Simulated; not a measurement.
# Phonon branches of Pb

Pb (space group P6₃/mmc, No. 194); a = 3.476 Å and c = 5.679 Å. The plot shows phonons computed with PBEsol by linear response on a 3 × 3 × 2 mesh of wavevectors (a plane-wave cutoff of 420 eV and 12 × 12 × 6 k-points), at the computed lattice constants. The density of states beside it is slightly smoothed.

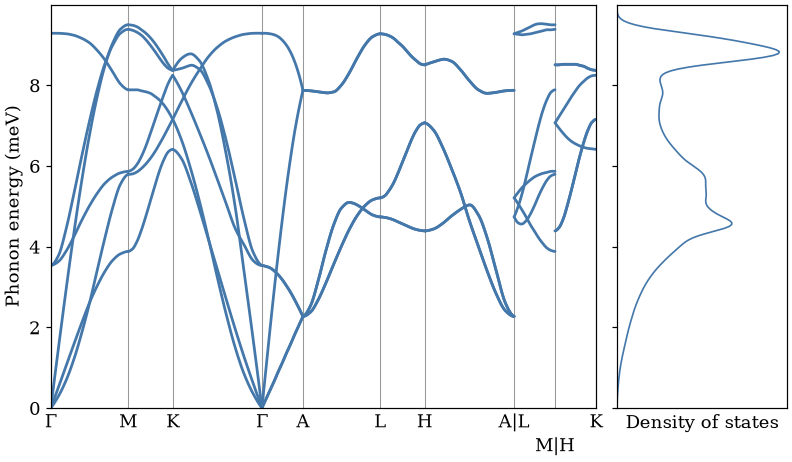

With two atoms in the primitive cell there are six branches, three of them acoustic. The top of the dispersion is 9.5 meV, reached at M. The density of states peaks near 8.8 meV; half of all modes lie below 6.0 meV. Along Γ–A, for example, the two lowest branches coincide: they are the transverse acoustic pair, which reaches 2.3 meV at A.

| point | frequencies (meV) |
| --- | --- |
| Γ | 0.0 (3×), 3.5 (2×), 9.3 |
| M | 3.9, 5.8, 5.9, 7.9, 9.4, 9.5 |
| K | 6.4, 7.2 (2×), 8.2, 8.4 (2×) |
| A | 2.3 (4×), 7.9 (2×) |
| L | 4.7 (2×), 5.2 (2×), 9.3 (2×) |
| H | 4.4 (2×), 7.1 (2×), 8.5 (2×) |

This is not the usual form of Pb, which has the space group Fm3̄m.

Run time: 6.4 min on 4 threads of Arm Neoverse V2, shared host (DFPT phonons and electron-phonon coupling, PBEsol, Pb, 2 atoms, k-mesh 12×12×6, cutoff 420 eV, q-mesh 3×3×2, dense mesh 24×24×12).
